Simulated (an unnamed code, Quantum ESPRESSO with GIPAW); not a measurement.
# Solid-state NMR of NaOH by GIPAW, part 2 of 2

The task is to compute the NMR parameters of NaOH site by site.

Quantum ESPRESSO with GIPAW; PBEsol.

So far. Step 3 (Magnetic response): In this run the largest span is that of O(2) (site symmetry m), with principal values 241.4, 249.8 and 289.6 ppm. On O(2) the most shielded direction lies along its short bond to H: a field along the bond can't mix the bonding orbital with those across it, so the paramagnetic term is smallest there.

## Step 4: Field gradients

Level of this step: DFT, PBEsol, plane-wave PAW, default files, scalar-relativistic, field gradients (unnamed code).

23Na, 2H and 17O have a quadrupole moment, which couples to the field gradient and broadens the lines. The gradient is a property of the ground-state density and needs no response; it is taken from a second code that counts the whole PAW charge. C_Q = eQV_zz/h, with Q = 0.104 barn for 23Na, 0.00285783 barn for 2H, -0.02558 barn for 17O.

This step: DFT, PBEsol, plane-wave PAW, default files (PAW set soft_2), scalar-relativistic, field gradients (unnamed code), on the same atoms.

Input file input.yaml:

```yaml
crystal:
  lattice:
    - [5.695037, -1.792277, 0.0]
    - [5.695037, 1.792277, 0.0]
    - [-0.557165, 0.0, 3.305411]
  atoms:
    - { symbol: Na, position: [0.6514998926, 0.6514998926, 0.8006639758] }
    - { symbol: Na, position: [0.3612140483, 0.3612140483, 0.2610780639] }
    - { symbol: O, position: [0.8594147045, 0.8594147045, 0.7548132443] }
    - { symbol: O, position: [0.1312406265, 0.1312406265, 0.2081387284] }
    - { symbol: H, position: [0.9428563599, 0.9428563599, 0.8877230601] }
    - { symbol: H, position: [0.1852693682, 0.1852693682, 0.4651359276] }
kpoints:
  mp_grid: { grid: [5, 5, 5] }
scf:
  occupations: { method: fixed }
hamiltonian:
  xc: pbesol
output:
  forces: false
  stress: false
  efg:
    quadrupole_moments_barn: { Na: 0.104, O: -0.02558, H: 0.00285783 }
```

Started as:

```
> dft run input.yaml --threads 4 --pin off --max-ram 8192MiB --backend cpu --events-out ev --progress --plain --runs-dir out
```

What it wrote:

```text
[... set-up, SCF cycles and energies left out ...]
--- PAW observables at the nuclei: V_zz in 10²¹ V/m², potentials from the cell's mean, atoms counted from 1 ---
  atom   1  Na V_zz =    +1.174694   η = 0.2436   by run symmetry: allowed   C_q = +2.9540 MHz
  atom   2  Na V_zz =    +2.043579   η = 0.3078   by run symmetry: allowed   C_q = +5.1390 MHz
  atom   3  O  V_zz =   +13.001620   η = 0.1724   by run symmetry: allowed   C_q = -8.0418 MHz
  atom   4  O  V_zz =   +14.346513   η = 0.0401   by run symmetry: allowed   C_q = -8.8736 MHz
  atom   5  H  V_zz =    +4.040749   η = 0.0256   by run symmetry: allowed   C_q = +0.2792 MHz
  atom   6  H  V_zz =    +4.433761   η = 0.0091   by run symmetry: allowed   C_q = +0.3064 MHz
[the lines on potentials at the nuclei are left out]
```

Wall time 1.3 s (4 threads of Arm Neoverse V2, shared host); peak memory 0.37 GiB; 4.3 s of CPU time.

The same from gipaw.x, job efg, which warns that it leaves out the neighbours' augmentation charge. V_zz in 10²¹ V/m²:

| site | unnamed code | gipaw.x | η_Q, first | η_Q, second |
| --- | --- | --- | --- | --- |
| Na(1) | 1.175 | 1.219 | 0.24 | 0.27 |
| Na(2) | 2.044 | 2.098 | 0.31 | 0.34 |
| O(1) | 13.002 | 12.521 | 0.17 | 0.19 |
| O(2) | 14.347 | 14.059 | 0.04 | 0.01 |
| H(1) | 4.041 | 4.879 | 0.03 | 0.06 |
| H(2) | 4.434 | 4.974 | 0.01 | 0.05 |

Among gradients over 0.05 the ratio is farthest from one on H(1), by 21 %; the first column is used below.

Among nuclei of half-integer spin the second-order effect is largest for 17O on O(2) (spin 5/2, C_Q -8.87 MHz): at 9.4 T it moves the centre of gravity of the MAS line by -160 ppm from δ_iso, and by a quarter of that at twice the field, by δ_Q = −(3/40)(C_Q/ν0)²(1 + η²/3)[I(I+1) − 3/4]/[I²(2I−1)²] × 10⁶ ppm with ν0 = 54.3 MHz.

## Step 5: NMR parameters by site

A shielding is counted from the bare nucleus and a shift from a reference compound, with the opposite sign. A fitted line does better than one reference, as its slope takes up part of the functional's error. For ¹H and ⁷Li, with little paramagnetic shielding, slope and scatter come mostly from geometry, vibration and the shape term.

Shifts follow from reference lines fitted to measured solids with this functional and these files. 23Na: δ = (539.3 − σ), zero at aqueous Na+, fitted to 4 measured values, from Na2Si2O5, NaCl, NaF and NaI, with a scatter of 2.1 ppm r.m.s., on σ without the shape term; 1H: δ = (29.97 − σ) / 1.233, zero at TMS, fitted to 10 measured values, from Ca(BH4)2, Ca(OH)2, CsH2PO4, LiBH4, LiH, MgH2, NaH and NH4H2PO4, with a scatter of 0.56 ppm r.m.s. (this compound left out), with σ taken with the shape term of a sphere (7.2 ppm here). Kinds of site that fitted badly were split off after the misses were seen, so the scatter is that of the points kept.

Covalently bonded atoms count as neighbours within 1.18 times the sum of their radii. Otherwise a cation's neighbours lie within 1.2 times its shortest bond (1.3 for large cations, each anion's radius taken off where they differ), and an anion's are the cations that count it.

| site | atom no. | atoms in cell | surroundings | bonds (Å) | δ_iso (ppm) | C_Q (MHz) | η_Q |
| --- | --- | --- | --- | --- | --- | --- | --- |
| Na(1) | 1 | 1 | NaO5 | 2.29 to 2.66 | 18.4 | 2.95 | 0.24 |
| Na(2) | 2 | 1 | NaO5 | 2.44 to 2.60 | 19.5 | 5.14 | 0.31 |
| O(1) | 3 | 1 | hydroxyl; 6 neighbours | 0.98 to 2.47 | - | -8.04 | 0.17 |
| O(2) | 4 | 1 | hydroxyl; 6 neighbours | 0.97 to 2.66 | - | -8.87 | 0.04 |
| H(1) | 5 | 1 | bound to O, H bond to O at 2.23 Å | 0.980 | -0.82 | 0.279 | 0.03 |
| H(2) | 6 | 1 | bound to O | 0.972 | -2.83 | 0.306 | 0.01 |

The 2 Na sites spread over 1.2 ppm in shielding, from Na(2) (least shielded) to Na(1). The 2 O sites spread over 6.0 ppm in shielding, from O(2) (least shielded) to O(1). The 2 H sites spread over 2.47 ppm in shielding, from H(1) (least shielded) to H(2).

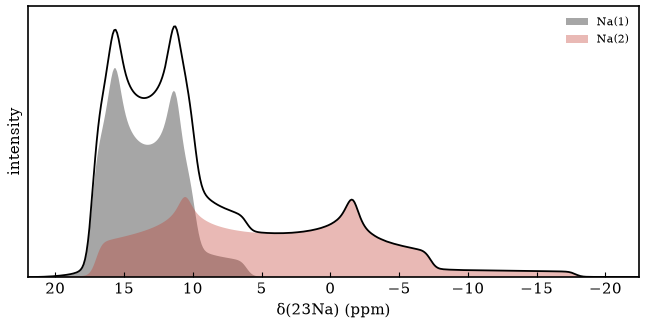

Simulated spectrum: 23Na fast MAS, 18.8 T (211.9 MHz), central transition to second order, lines broadened by 0.8 ppm; rigid lattice, with dipolar and J couplings and satellite transitions left out. Most prominent maxima (ppm: height): 15.6: 0.99, 11.3: 1.00, -1.5: 0.31.

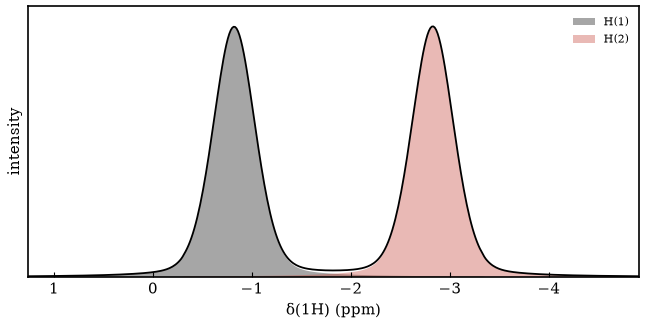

Simulated spectrum: 1H MAS at 25 kHz, 7.05 T (300.2 MHz), lines broadened by 0.5 ppm; rigid lattice, with dipolar and J couplings left out. Lines over 1.5 % of the strongest (ppm: area): -0.82: 1.00, -2.83: 1.00.

At this broadening the 2 isotropic lines are resolved; in a real sample the residual dipolar coupling among these abundant spins may hide that.

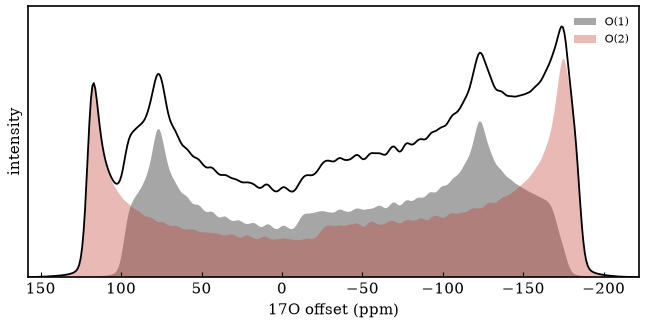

Simulated spectrum: 17O static powder, 16.4 T (94.7 MHz), central transition to second order, lines broadened by 6.1 ppm; the axis counts ppm from the isotropic position of O(1), as −Δσ; rigid lattice, with dipolar and J couplings and satellite transitions left out. Most prominent maxima (ppm: height): 117: 0.77, 77: 0.81, -123: 0.90, -174: 1.00.

## Step 6: Outcome

```yaml
23na_shift: 19.5, 18.4 ppm
23na_size_of_c_q: 5.14, 2.95 MHz
1h_shift: -0.82, -2.83 ppm
2h_size_of_c_q: 0.279, 0.306 MHz
17o_shielding_without_shape_term: 260.3, 266.3 ppm
17o_size_of_c_q: 8.87, 8.04 MHz
```

What this shows: 23Na has 2 sites, in the ratio 1:1: Na(2) (NaO5) at a shift of 19.5 and Na(1) (NaO5) at a shift of 18.4 ppm. The closest two lie 1.2 ppm apart, less than the scatter of the reference line; errors within one crystal cancel in part, but their order is not certain. 1H has 2 sites, in the ratio 1:1: H(1) (bound to O, H bond to O at 2.23 Å) at a shift of -0.82 and H(2) (bound to O) at a shift of -2.83 ppm. No sound run at another cutoff or mesh is at hand, so convergence rests on the f-sum rule and on experience with these files. Hydrogen's values are less sure: spans of ¹H carry errors of some ppm on PAW files, the bulk susceptibility matters on its narrow scale, and it is treated as a fixed classical nucleus at 0 K. In PBE checks against another PAW code, field gradients made this way came out 2 to 6 % larger on O (three silicas and corundum) and 10 % smaller on Al (corundum alone). This build of gipaw.x prints that it is not audited and that its numbers are no references by themselves. It also reports spline_ps as false although the input sets it; why was not traced.

[Banner, clock, file and message-heading lines were taken out of the pw.x and gipaw.x logs.]

[Logs are printed without paths, hosts, clocks, repeated set-up lines and the standing remarks that a program may print on its own settings, such as how far it seeks lower states.]

[Hosts, paths, dates, database ids (printed as entryN), source tags and the programs' standing remarks are cut or masked in the printed files.]

[Where no reference line passes its bar on scatter, no shift is given, so a measured shift of this compound may stand uncompared.]

[This study's Quantum ESPRESSO runs used a patched development version (8.0dev).]
